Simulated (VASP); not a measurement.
# Where the states of Nb lie

Nb in the cubic space group Im3̄m, a = 3.239 Å. Computed with LDA in VASP (14 × 14 × 14 k-points). The cell was relaxed with LDA. Zero is the Fermi level.

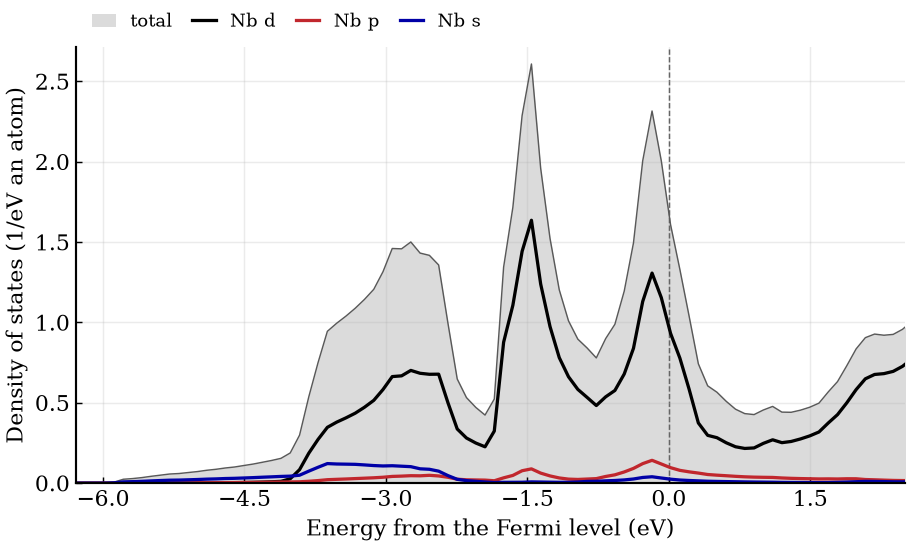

At the Fermi level there are 1.7 states per eV and atom; within 0.3 eV of it the states are mostly Nb d (about 55 %). By $\gamma = \pi^2 k_B^2 N(E_F)/3$ this means an electronic heat capacity of 4.0 mJ/(mol K²) times the temperature, before electron–phonon coupling raises it. From about −5.8 eV up to zero the filled states follow one another without a break and hold 5 electrons an atom; taken together they are mostly Nb d (about 55 %). The run's other 8 electrons an atom lie deeper. The curves by orbital and the shares of the total count only what lies inside spheres round the atoms; the rest lies between them.

Cost of the run (VASP, SCF and DOS, LDA, Nb, 1 atom, k-mesh 14×14×14, cutoff 400 eV): 5.2 s of wall time on 2 MPI ranks of Intel Xeon 6975P-C (Granite Rapids), shared host.
